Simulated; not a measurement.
# TaSeS (P3m1): one cell, many starting occupations, part 3 of 4

Aim: start the open shells of TaSeS (P3m1) from different occupation matrices at one fixed cell, and see in which states the SCF ends. Cell and atoms stay fixed.

DFT PBE+U (U = 5 eV, J = 0.9 eV on Ta d), plane waves, PAW, no spin–orbit coupling unless a run says so. Earlier steps stand in the parts before.

### Step 4. Random orbitals: single harmonics, first filling

Contents of input.yaml:

```yaml
crystal:
  lattice:
    - [3.43332823, 0.0, 0.0]
    - [-1.71666411, 2.97334946, 0.0]
    - [0.0, 0.0, 6.39995085]
  atoms:
    - { symbol: S, position: [0.3333333333, 0.6666666667, 0.245495] }
    - { symbol: Se, position: [0.6666666667, 0.3333333333, 0.743908] }
    - { symbol: Ta, position: [0.0, 0.0, 0.010597], spin: 1.0 }
basis:
  ecutwfc: 420
  ecutrho_ratio: 4
kpoints:
  mp_grid: { grid: [6, 6, 3] }
hamiltonian:
  xc: pbe
  hubbard:
    sites:
      - { site: 2, l: d, u: 5.0, j: 0.9, starting_ns: [{ spin: up, occupation_matrix: s2up }, { spin: down, occupation_matrix: s2down }] }
    occupation_matrices:
      s2up:
        matrix:
          - [0.02, 0.0, 0.0, 0.0, 0.0]
          - [0.0, 0.02, 0.0, 0.0, 0.0]
          - [0.0, 0.0, 0.02, 0.0, 0.0]
          - [0.0, 0.0, 0.0, 0.97, 0.0]
          - [0.0, 0.0, 0.0, 0.0, 0.02]
      s2down:
        matrix:
          - [0.02, 0.0, 0.0, 0.0, 0.0]
          - [0.0, 0.02, 0.0, 0.0, 0.0]
          - [0.0, 0.0, 0.02, 0.0, 0.0]
          - [0.0, 0.0, 0.0, 0.02, 0.0]
          - [0.0, 0.0, 0.0, 0.0, 0.02]
    ns_hold: until_converged
scf:
  occupations: { method: gaussian, width: 0.05 }
  lower_state_search: "off"
  max_iter: 150
output:
  forces: true
  stress: true
  eigenvalues: true
  populations: true
  hubbard: { sites: [{ site: 2, l: d }] }
  write_density: true
  write_potential: true
  elf: true
  volumetric_format: npy
magnetization:
  spin_polarized: true
```

The typed matrices put 0.97 on the chosen orbitals and 0.02 on the others, and are held until the SCF converges, then released.

On the command line:

```console
$ dft run input.yaml --threads 2 --pin off --max-ram 3072MiB --backend cpu --events-out ev --progress --plain --runs-dir out
```

Output, cut to the lines that bear on the results:

```text
Warning: crystal.symmetry: narrowed to the stabiliser of the occupation matrices — unitary ops 6 → 2; lowered by the specified shell (site 2, l: d); largest admitted image defect 3.2e-9, smallest excluded 7.1e-1 — at a splitting's scale: the group the occupation matrices' own texture admits
Warning: RAYON_NUM_THREADS=2 ignored (pool sized by the plan → 2); use --threads N
S: projections on atomic orbitals take those of the free atom [Ne] 3s2 3p4, of charge +0.00 (hamiltonian.pseudopotentials.projection_atoms); the dataset's partial waves leave at most 1.6e-7 of an orbital's norm unspanned inside its sphere
[...]
WARN: hamiltonian.hubbard: on 1 of 2 specified blocks the occupation matrix of this SCF's result fails the test of the specified filling. At site 2 ↑ (sites count from 0 in the list of atoms of the cell that this SCF solves) the least filled combination of the orbitals specified full has [...]
     2     Ta     12.2916     1.2172
  spilling = 0.005346 (of n_electrons = 35.000000)
--- Occupation matrices: 1 shell (run DFT+U table (all-electron-ortho-atomic); ε = 1.09e-2) ---
  Ta2 d_5D: site group C3v (3m)
  Ta2 d_5D up     Tr n = 2.4508  λ = 0.392 0.392 0.500 0.584 0.584  [2× x2-y2 0.31 E(1.00) | z2 1.00 A1(1.00) | 2× yz 0.31 E(1.00)]
  Ta2 d_5D dn     Tr n = 1.2588  λ = 0.146 0.155 0.155 0.401 0.401  [3× z2 0.33 E(0.67) | 2× yz 0.33 E(1.00)]
  specified occupation → Ta2 d_5D up: matrix, ‖Δ‖_F = 1.0968, Tr Δ = -1.4008, displaced = 1.2160, d_λ = 0.9869; orbital distance = 1.0625
  specified occupation → Ta2 d_5D dn: matrix, ‖Δ‖_F = 0.5856, Tr Δ = -1.1588, displaced = 0.5794, d_λ = 0.5856; orbital distance = 0.0000
  Tr n, λ and their labels are of the run-group-symmetrised matrices; stabiliser: 6 of 12 elements of G0×{1,Θ} (closed), max defect 9.9e-6 at τ = 2.3e-3
```

Run time: 1.8 min. Hardware: 2 threads of Arm Neoverse N1, shared host; peak memory 0.57 GiB.

Result: no gap, pressure 4.5 GPa, moments in spheres Se -0.10; Ta 0.64 μB, largest force component 0.11 eV/Å, 2 symmetry operations imposed. The program reports that the typed filling wasn't kept.

The shells' filling, with natural orbitals sorted by occupation:

| shell | channel | electrons | over 0.8 | 0.2 to 0.8 | under 0.2 |
| --- | --- | --- | --- | --- | --- |
| Ta 5d (atom 3) | up | 2.45 | 0 | 5 | 0 |
| Ta 5d (atom 3) | down | 1.26 | 0 | 2 | 3 |

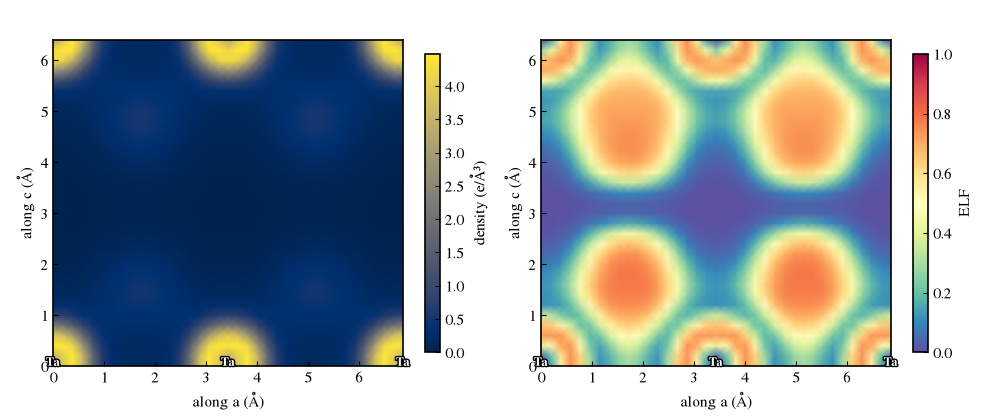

Density (left) and ELF (right) in a lattice plane of the grid's cell (edges 3.43 and 6.40 Å, at 0.000 of the third edge), which holds Ta. Only atoms in the plane are labelled. Both are smooth fields of the valence electrons: close to the nuclei they are not physical.

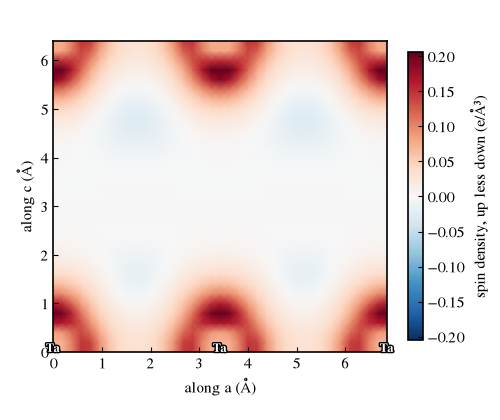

Spin density in a lattice plane of the grid's cell (edges 3.43 and 6.40 Å, at 0.000 of the third edge), which holds Ta.

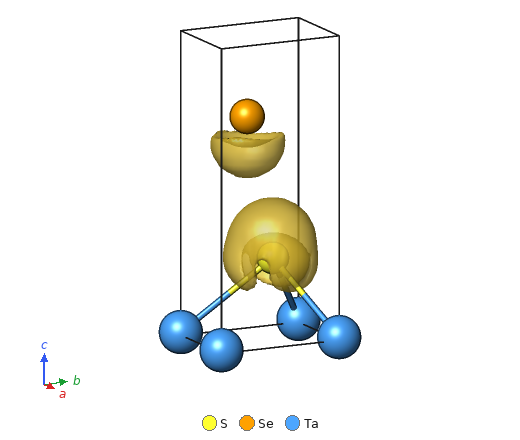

Surface of ELF = 0.82, drawn in one cell.

Maxima of ELF outside the ion cores: 0.93 beside S, off the lines to its neighbours, 0.9 Å from S; 0.88 beside Se, off the lines to its neighbours, 1.0 Å from Se; 0.87 on the S–Ta line, 0.8 Å from S.

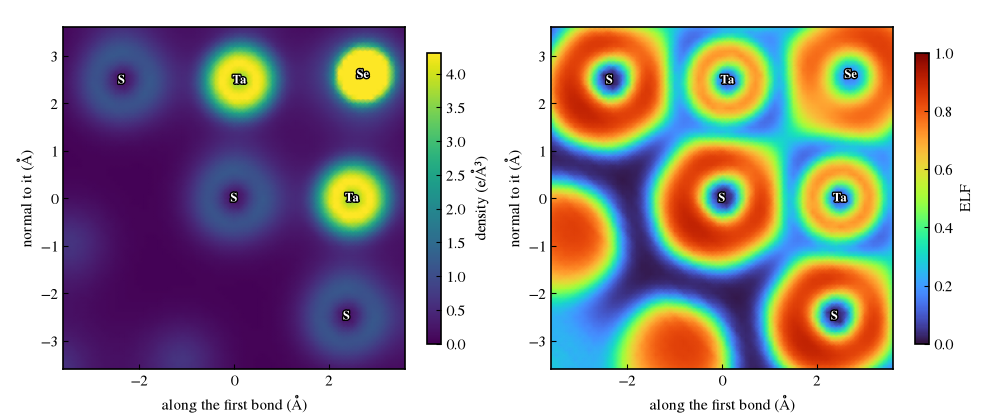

Density and ELF in the plane through atom 1 (S) and two of its nearest Ta neighbours; the density scale stops at 4.31 e/Å³.

### Step 5. Random orbitals: fully mixed, first filling

Edit input.yaml of step 4 so:

```diff
@@ -22,7 +22,7 @@
         matrix:
-          - [0.02, 0.0, 0.0, 0.0, 0.0]
-          - [0.0, 0.02, 0.0, 0.0, 0.0]
-          - [0.0, 0.0, 0.02, 0.0, 0.0]
-          - [0.0, 0.0, 0.0, 0.97, 0.0]
-          - [0.0, 0.0, 0.0, 0.0, 0.02]
+          - [0.06183, 0.02988, 0.1454, 0.09959, 0.07768]
+          - [0.02988, 0.04134, 0.10386, 0.07114, 0.05549]
+          - [0.1454, 0.10386, 0.52545, 0.3462, 0.27003]
+          - [0.09959, 0.07114, 0.3462, 0.25712, 0.18495]
+          - [0.07768, 0.05549, 0.27003, 0.18495, 0.16426]
       s2down:
@@ -34,3 +34,3 @@
           - [0.0, 0.0, 0.0, 0.0, 0.02]
-    ns_hold: until_converged
+    ns_hold: { iters: 5 }
 scf:
```

The typed matrices are held for 5 cycles.

On the command line:

```console
$ dft run input.yaml --threads 2 --pin off --max-ram 3072MiB --backend cpu --events-out ev --progress --plain --runs-dir out
```

Output, cut to the lines that bear on the results:

```text
Warning: crystal.symmetry: narrowed to the stabiliser of the occupation matrices — unitary ops 6 → 1; lowered by the specified shell (site 2, l: d); largest admitted image defect 2.2e-16, smallest excluded 2.7e-1 — at a splitting's scale: the group the occupation matrices' own texture admits
Warning: RAYON_NUM_THREADS=2 ignored (pool sized by the plan → 2); use --threads N
S: projections on atomic orbitals take those of the free atom [Ne] 3s2 3p4, of charge +0.00 (hamiltonian.pseudopotentials.projection_atoms); the dataset's partial waves leave at most 1.6e-7 of an orbital's norm unspanned inside its sphere
[...]
WARN: hamiltonian.hubbard: on 1 of 2 specified blocks the occupation matrix of this SCF's result fails the test of the specified filling. At site 2 ↑ (sites count from 0 in the list of atoms of the cell that this SCF solves) the least filled combination of the orbitals specified full has [...]
     2     Ta     12.2916     1.2172
  spilling = 0.005346 (of n_electrons = 35.000000)
--- Occupation matrices: 1 shell (run DFT+U table (all-electron-ortho-atomic); ε = 2.63e-3) ---
  Ta2 d_5D: site group C3v (3m)
  Ta2 d_5D up     Tr n = 2.4508  λ = 0.392 0.392 0.500 0.583 0.584  [2× xy 0.31 E(1.00) | z2 1.00 A1(1.00) | 2× xz 0.31 E(1.00)]
  Ta2 d_5D dn     Tr n = 1.2588  λ = 0.146 0.155 0.155 0.401 0.401  [z2 1.00 A1(1.00) | 2× xy 0.33 E(1.00) | 2× xz 0.33 E(1.00)]
  specified occupation → Ta2 d_5D up: matrix, ‖Δ‖_F = 1.1387, Tr Δ = -1.4008, displaced = 1.2598, d_λ = 0.9869; orbital distance = 1.1878
  specified occupation → Ta2 d_5D dn: matrix, ‖Δ‖_F = 0.5856, Tr Δ = -1.1588, displaced = 0.5794, d_λ = 0.5856; orbital distance = 0.0000
  Tr n, λ and their labels are of the run-group-symmetrised matrices; stabiliser: 6 of 12 elements of G0×{1,Θ} (closed), max defect 1.7e-4 at τ = 5.6e-4
```

Run time: 58 s. Hardware: 2 threads of Arm Neoverse N1, shared host; peak memory 0.52 GiB.

It ends with no gap, pressure 4.5 GPa, moments in spheres Se -0.10; Ta 0.64 μB, largest force component 0.11 eV/Å, 1 symmetry operation imposed. The program reports that the typed filling wasn't kept.

The shells' filling, with natural orbitals sorted by occupation:

| shell | channel | electrons | over 0.8 | 0.2 to 0.8 | under 0.2 |
| --- | --- | --- | --- | --- | --- |
| Ta 5d (atom 3) | up | 2.45 | 0 | 5 | 0 |
| Ta 5d (atom 3) | down | 1.26 | 0 | 2 | 3 |

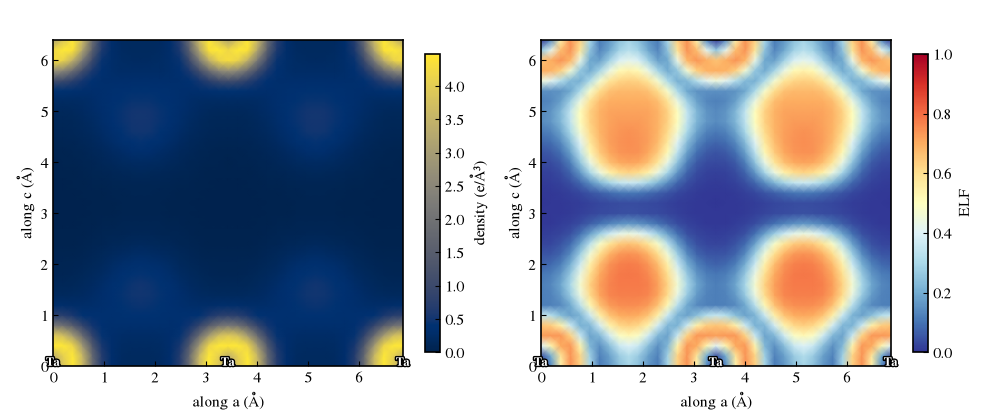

Density (left) and ELF (right) in a lattice plane of the grid's cell (edges 3.43 and 6.40 Å, at 0.000 of the third edge), which holds Ta. Only atoms in the plane are labelled. Both are smooth fields of the valence electrons: close to the nuclei they are not physical.

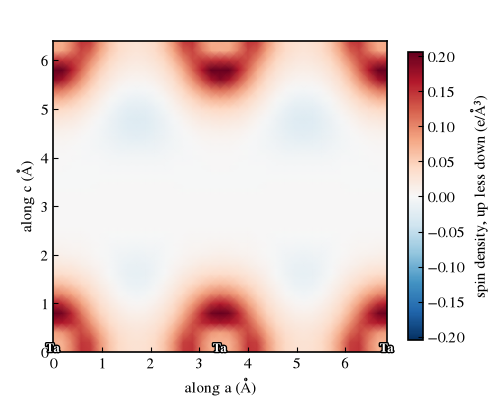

Spin density in a lattice plane of the grid's cell (edges 3.43 and 6.40 Å, at 0.000 of the third edge), which holds Ta.

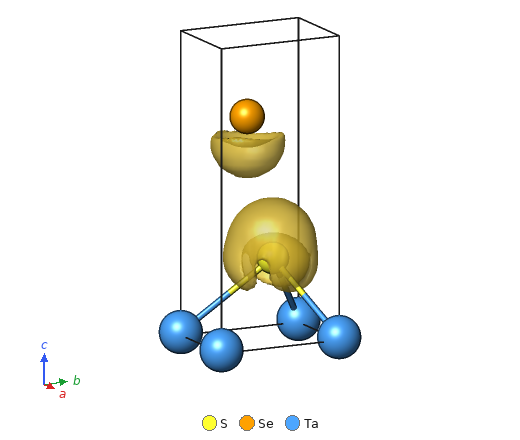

Surface of ELF = 0.82, drawn in one cell.

Outside the cores ELF peaks at 0.93 beside S, off the lines to its neighbours, 0.9 Å from S; 0.88 beside Se, off the lines to its neighbours, 1.0 Å from Se; 0.87 on the S–Ta line, 0.8 Å from S.

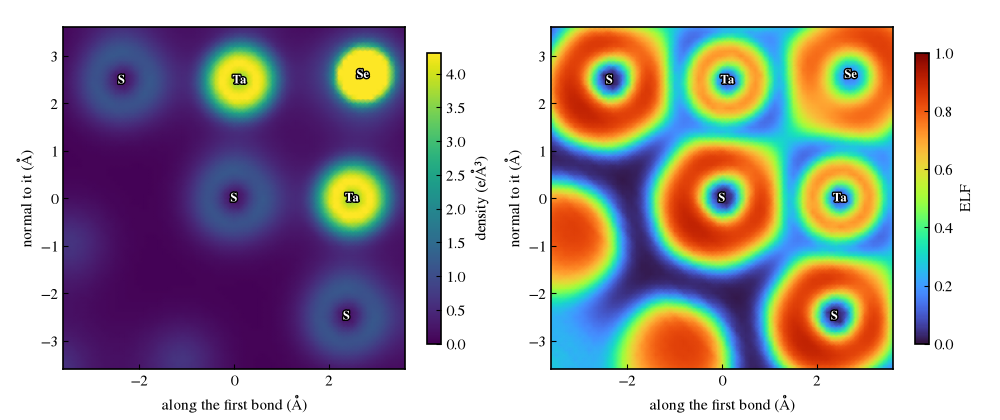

Density and ELF in the plane through atom 1 (S) and two of its nearest Ta neighbours; the density scale stops at 4.31 e/Å³.

[end of part 3 of 4]
